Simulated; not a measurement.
# Relaxation around a Ru vacancy in P₄Ru

A Ru vacancy in P₄Ru, a crystal with space group P2₁/c: charge state +2, in a supercell of 39 atoms. The atoms were relaxed with LDA.

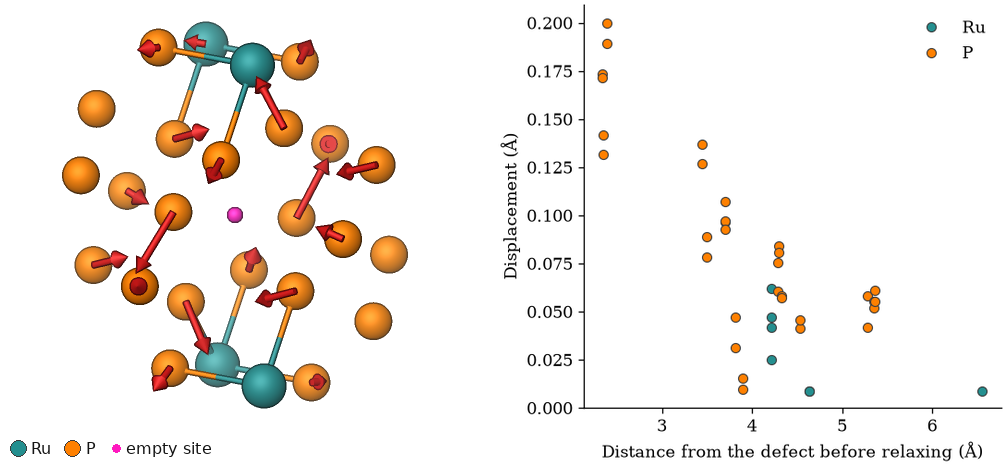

Left: the surroundings of the defect before relaxing, with arrows 8 times as long as the displacements. Right: how far each atom moves.

The nearest neighbours of the empty site are six P. Some of them move toward it and others away: P from 2.34–2.38 Å to 2.27–2.47 Å. Most of their motion is sideways: the closest two of them approach each other from 3.05 to 2.83 Å. The largest displacement is 0.20 Å; beyond 4.5 Å, half the shortest distance between a defect and its periodic image, no atom moves by more than 0.07 Å.

Run time: 15 s on 4 threads of Arm Neoverse V2, shared host (relaxation of atoms, LDA, P32Ru7, 39 atoms, charge +2, k-mesh 1×1×1, cutoff 420 eV).
